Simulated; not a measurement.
## SiO2 (Cristobalite, P4_12_12): optical mode 10 E against strain, fitted and tested on a withheld row

The database entry behind the starting cell lists a temperature of 340 K, so it need not match the best structure at ambient conditions.

System: SiO2 (Cristobalite, P4_12_12), 8 O and 4 Si in the cell. From the study “SiO2 (Cristobalite, P4_12_12): modes against biaxial strain in the (001) plane, that of a and b”.

Method: DFT LDA, scalar-relativistic, plane waves, PAW; PAW set soft_1. Settings shared by all rows: cutoff 420 eV, 4×4×4 k-mesh. These are harmonic frequencies at zero temperature: anharmonic shifts, linewidths and thermal expansion are left out. The PAW files were made for PBE; the program adapts parts of them to the functional of the run, but their partial waves stay those of PBE, an approximation that was not tested in this session. Only the zone centre was solved, so an instability at another wavevector cannot show here.

Without the LO-TO term; optical modes are counted from below at rest and tracked from member to member by their patterns, and modes that stay within 0.3 cm⁻¹ of each other stand once; labels, where given, are those at rest; the 10 lowest of 25 levels; the edges not held and the atoms are relaxed in each cell.

Results; the value marked ? is withheld:

```csv
strain (%),optical mode 10 E (cm⁻¹)
-4,387.51
-3,383.84
-2,?
-1,375.76
0,371.20
1,366.20
2,360.68
3,354.50
4,347.63
```

Fit the rows given and predict the optical mode 10 E at strain = -2 %.

**Law.** A mode that keeps its pattern shifts smoothly with strain, linearly at first; a cubic holds the slope and its change. In symbols, ω = c0 + c1 x + c2 x² + c3 x³, x in %, with optical mode 10 E in cm⁻¹.

**Fit.** Least squares on 8 rows gives c0 = 371.21, c1 = -4.7626, c2 = -0.22723 and c3 = -0.01393.

| strain (%) | computed | fit | computed − fit |
| --- | --- | --- | --- |
| -4 | 387.51 | 387.516 | -0.006 |
| -3 | 383.84 | 383.829 | 0.011 |
| -1 | 375.76 | 375.759 | 0.001 |
| 0 | 371.20 | 371.210 | -0.010 |
| 1 | 366.20 | 366.206 | -0.006 |
| 2 | 360.68 | 360.664 | 0.016 |
| 3 | 354.50 | 354.501 | -0.001 |
| 4 | 347.63 | 347.632 | -0.002 |

At zero strain the mode shifts by -4.76 cm⁻¹, or -1.28 %, for each percent of strain.

**Prediction.** At strain = -2 % the law predicts 379.938 cm⁻¹. The computed value is 379.94 cm⁻¹, within one unit of its last digit of the prediction. The row lies between fitted rows, so this is an interpolation. The miss is of the size of the rounding of the printed values.

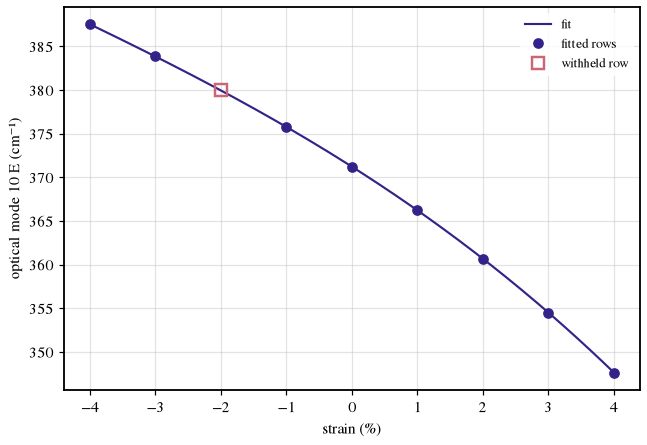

The rows, the fitted law and the withheld row.

Measured cost of this study's runs, whether or not they are used above (LDA, SiO2, 12 atoms, k-mesh 4×4×4, cutoff 420 eV), all on 8 threads of Arm Neoverse N1, shared host:

| run | runs | wall time |
| --- | --- | --- |
| cell relaxation | 10 | 22 to 39 s each |
| DFPT phonons | 9 | 67 to 78 s each |

[Logs are printed without paths, hosts, clocks, repeated set-up lines and the standing remarks that a program may print on its own settings, such as how far it seeks lower states.]

[Hosts, paths, dates, database ids (printed as entryN), source tags and the programs' standing remarks are cut or masked in the printed files.]
